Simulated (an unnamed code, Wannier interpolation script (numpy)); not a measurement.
# Ir: Hall response at cheaper and tighter settings, part 2 of 2

Cheaper and tighter settings are run for Ir. Which results move, and what do they cost?

unnamed code; PBE, plane waves, spinors with spin–orbit coupling; Wannier interpolation.

So far. Step 8 (SCF on spinors, the unnamed code): The run, held to time reversal, converged; its Fermi energy lies at 26.21 eV on this program's zero. Step 8 (SCF on spinors, the unnamed code): Against the run before, the free energy moves by 9.1 meV an atom.

The database entry behind the starting cell differs from later determinations by our own check (0.1 to 0.3 % short, probably kX units), so it need not match the best structure at ambient conditions.

## 9. The Wannier set

Level of this step: PBE plane-wave DFT on spinors with spin-orbit coupling, PAW potentials; Wannier functions (unnamed code).

The Wannier step is made anew for this run.

Trial orbitals: Ir 6s, Ir 6p and Ir 5d (18 spinor functions). The windows are counted from the Fermi energy of the run before: outer to 42.7 eV above it, frozen to 4.0 eV.

input.yaml reads:

```yaml
crystal:
  lattice:
    - [0.0, 1.9156, 1.9156]
    - [1.9156, 0.0, 1.9156]
    - [1.9156, 1.9156, 0.0]
  atoms:
    - { symbol: Ir, position: [0.0, 0.0, 0.0] }
kpoints:
  mp_grid: { grid: [12, 12, 12] }
scf:
  occupations: { method: fermi_dirac, width: 0.05 }
  n_extra_bands: 11
  max_iter: 120
hamiltonian:
  xc: pbe
magnetization:
  noncollinear: true
  spin_orbit: true
checkpoint:
  read: ck
output:
  wannier:
    kmesh: [8, 8, 8]
    projections:
      - { species: Ir, l: s, shell: 6 }
      - { species: Ir, l: p, shell: 6 }
      - { species: Ir, l: d, shell: 5 }
    seedname: w
    disentanglement: { window: [14.72, 68.92], frozen_window: [14.72, 30.21] }
```

Started as:

```console
dft run input.yaml --threads 2 --pin off --max-ram 5120MiB --backend cpu --events-out ev --progress --plain --runs-dir out
```

Numbers of over 12 decimals in the logs are rounded to 6 here.

The log of the run:

```text
[...]
Crystal: 1 atoms, lattice volume = 14.059 Å³
Basis set: ecut = 420 eV, 283 PW (Γ)
Bands: 28, of which v1, the nominal top of the filled ones, is band 17 counted from 1 (16 counted from 0)
Symmetry: 48 space group operations + 48 with time reversal
[...]
k-points: 72 of 1728
Projection manifold: j_resolved (fully-relativistic pseudo-atomic orbitals)
[...]
k-point 0: bands = [... 13 lower, 21.7769, 22.6070, 22.6070, 24.9940, 24.9940, 24.9940, 24.9940, 39.6302, ... 7 higher]
  k-point 1: bands = [... 13 lower, 21.8679, 22.6700, 22.6700, 24.8675, 24.8675, 24.9578, 24.9578, 40.1646, ... 7 higher]
  k-point 2: bands = [... 13 lower, 22.0305, 22.9434, 22.9434, 24.6460, 24.6460, 24.9985, 24.9985, 41.2671, ... 7 higher]
  k-point 71: bands = [... 13 lower, 21.0737, 24.2998, 24.2998, 27.6155, 27.6155, 34.2534, 34.2534, 34.3004, ... 7 higher]
[key lines of the parts left out:]
SCF converged after 2 iterations
Magnetization: |M| = 0.0000 μB,  M = (+0.0000, +0.0000, +0.0000) μB
Free energy (F): -11967.182057 eV
Fermi energy:    26.208273 eV
```

Run time: 14 s. Hardware: 2 threads of Arm Neoverse V2, shared host; peak memory 0.91 GiB.

The run wrote the overlaps, projections and energies for the next step.

## 10. Interpolation on dense meshes

The script again builds its own model from the overlaps and sums it.

berry.in reads:

```
seed = w
model = projections
fermi_energy = 26.20828
temperature = 100
threads = 2
electrons = 9
meshes = 32 32 32  72 72 72  112 112 112
reduce_mesh = true
outer_window = 14.72 65.34
frozen_window = 14.72 30.21
subspace_iterations = 15
spread_steps = 150
start = atomic
l_leaves_out = 2  # p shells of the metals
broadening = 0.05
bands_file = bands.tsv
path = 0 0 0  0.5 0 0.5  0.625 0.25 0.625  0.375 0.375 0.75  0 0 0  0.5 0.5 0.5
check_window = 1.5
```

Started as:

```console
python berry.py berry.in
```

The log of the run:

```text
Wannier interpolation of Berry-phase quantities

 bands 44, functions 18, k-points 512 (8 8 8), neighbours 8
 states in the outer window: 30 to 34; frozen: 10 to 12
 subspace: Omega_I = 16.0190 A^2 after 15 iterations; least singular value of the projections 6.61e-02; spread descent 19 steps; share on the trial orbitals 0.9914
 total spread 25.8875 A^2
   n      centre (A)                     spread (A^2)
   1    0.0000    0.0000    0.0000     1.7065
   2    0.0000    0.0000    0.0000     1.7065
   3    0.0000    0.0000    0.0000     2.3352
   4    0.0000    0.0000    0.0000     2.3352
   5    0.0000    0.0000    0.0000     2.3354
   6    0.0000    0.0000    0.0000     2.3354
[...]
sums are averaged over 96 operations of the point group (48 with time reversal)
 Fermi level of the model for 9 electrons at 100 K: 26.0894 eV (-119 meV from the typed one)

 bands on the path within 1.5 eV of the Fermi level: miss against the run's own, r.m.s. 4.9 meV, largest 32 meV (576 levels)
 model ready after 11 s

 anomalous Hall conductivity at the Fermi level (S/cm)
   mesh            T = 0: yz          zx          xy    |  T: yz          zx          xy       seconds   points summed
   32   32   32          0.0         0.0         0.0  |         0.0         0.0         0.0       8.1     32768
   72   72   72          0.0         0.0         0.0  |         0.0         0.0         0.0       4.6     17920
  112  112  112          0.0         0.0         0.0  |         0.0         0.0         0.0      13.2     53248
 mesh 32 32 32: spin Hall z:xy x:yz y:zx     261.2     261.2     261.2; orbital    4019.9    4019.9    4019.9; Nernst   0.000   0.000   0.000
 mesh 72 72 72: spin Hall z:xy x:yz y:zx     272.3     272.3     272.3; orbital    4007.9    4007.9    4007.9; Nernst   0.000   0.000   0.000
 mesh 112 112 112: spin Hall z:xy x:yz y:zx     248.0     248.0     248.0; orbital    4024.6    4024.6    4024.6; Nernst   0.000   0.000   0.000
 largest part removed by the averaging on the shifted mesh 32 32 32 (noise of model and mesh): ahc 0, shc 61, ohc 33

 at the Fermi level, T = 100 K: states below 8.995, density of states 0.907 /eV a cell
[...]
plasma energies xx yy zz (eV):   10.108   10.108   10.108
[...]
spin Hall conductivity ((hbar/e) S/cm); rows current, columns field
   x         0.0        0.0        0.0
             0.0        0.0      248.0
             0.0     -248.0        0.0
   y         0.0        0.0     -248.0
             0.0        0.0        0.0
           248.0        0.0        0.0
   z         0.0      248.0        0.0
          -248.0        0.0        0.0
             0.0        0.0        0.0
 orbital (atom-centred) Hall conductivity ((hbar/e) S/cm); rows current, columns field
   x         0.0        0.0        0.0
             0.0        0.0     4024.6
             0.0    -4024.6        0.0
   y         0.0        0.0    -4024.6
             0.0        0.0        0.0
          4024.6        0.0        0.0
   z         0.0     4024.6        0.0
         -4024.6        0.0        0.0
             0.0        0.0        0.0
[...]
done after 37 s
```

It took 37 s on 2 threads; peak memory 0.64 GiB.

Counting electrons on the dense mesh moves the Fermi energy by -119 meV from the typed one; the mesh and smearing of the self-consistent run and the miss of the model all enter. All sums of the script use the moved value.

The model follows the run's bands within 1.5 eV of the Fermi energy to 4.9 meV r.m.s. and 32 meV at worst, inside the 50 and 400 meV that were set as limits.

On the meshes from coarse to fine the spin Hall component z:xy at 100 K reads 261, 272 and 248 (hbar/e) S/cm. The last step changes it by about 10 %.

## 11. Side by side

| run | spin Hall conductivity ((hbar/e) S/cm) | miss along the path near the Fermi energy, r.m.s. (eV) | core-minutes |
| --- | --- | --- | --- |
| 420 eV, SCF 8×8×8, Wannier 5×5×5 | 286 | 0.0380 | 1.2 |
| 420 eV, SCF 9×9×9, Wannier 6×6×6 | 306 | 0.0144 | 1.5 |
| 420 eV, SCF 12×12×12, Wannier 8×8×8 | 248 | 0.00488 | 1.8 |

The runs together, line z:xy. Table of spin Hall conductivity, z:xy by shift of the Fermi energy, zero at the neutral filling; values in (hbar/e) S/cm:

| shift of the Fermi energy (eV) | 420 eV, SCF 8×8×8, Wannier 5×5×5 | 420 eV, SCF 9×9×9, Wannier 6×6×6 | 420 eV, SCF 12×12×12, Wannier 8×8×8 |
| --- | --- | --- | --- |
| -1.50 | -527 | -513 | -500 |
| -1.25 | -692 | -678 | -661 |
| -1.00 | -485 | -452 | -452 |
| -0.75 | -305 | -288 | -290 |
| -0.50 | -144 | -134 | -142 |
| -0.25 | 45.6 | 51 | 30.3 |
| 0.00 | 286 | 306 | 248 |
| 0.25 | 607 | 636 | 581 |
| 0.50 | 970 | 984 | 941 |
| 0.75 | 1645 | 1582 | 1530 |
| 1.00 | 2123 | 2008 | 2005 |
| 1.25 | 1903 | 1808 | 1834 |
| 1.50 | 1549 | 1485 | 1498 |

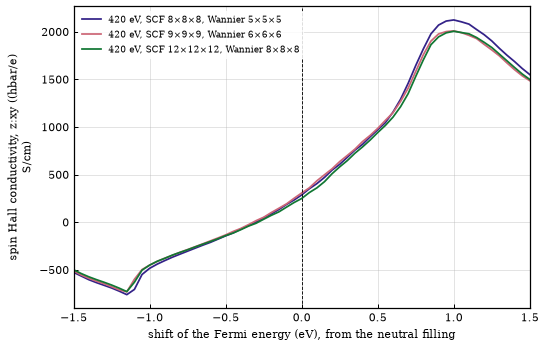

Spin Hall conductivity, z:xy, plotted against shift of the Fermi energy.

## 12. What came out

```json
{
  "spin Hall conductivity z:xy, 420 eV, SCF 8×8×8, Wannier 5×5×5": "286 (hbar/e) S/cm",
  "spin Hall conductivity z:xy, 420 eV, SCF 9×9×9, Wannier 6×6×6": "306 (hbar/e) S/cm",
  "spin Hall conductivity z:xy, 420 eV, SCF 12×12×12, Wannier 8×8×8": "248 (hbar/e) S/cm"
}
```

From the first to the last of the runs compared the spin Hall conductivity goes from 286 to 248 (hbar/e) S/cm, at 1.5 times the cost; the last two still differ by 58, so even the tightest is not shown to be converged. The key l_leaves_out is set in some of the runs alone, so the orbital Hall values in their logs rest on different operators. Only the intrinsic part is computed; wherever there are carriers, scattering adds side-jump and skew parts of either sign.

[Logs and program files are shortened in this print: banners, set-up blocks, solver, clock and traceback lines can be left out without a mark of their own.]

[Logs are printed without paths, hosts, clocks, repeated set-up lines and the standing remarks that a program may print on its own settings, such as how far it seeks lower states.]

[Hosts, paths, dates, database ids (printed as entryN), source tags and the programs' standing remarks are cut or masked in the printed files.]

[Where a cell is said to come from a database of computed structures, the database is the Materials Project.]

[Lattice constants of own cells that a recipe calls measured were typed without a cited source.]
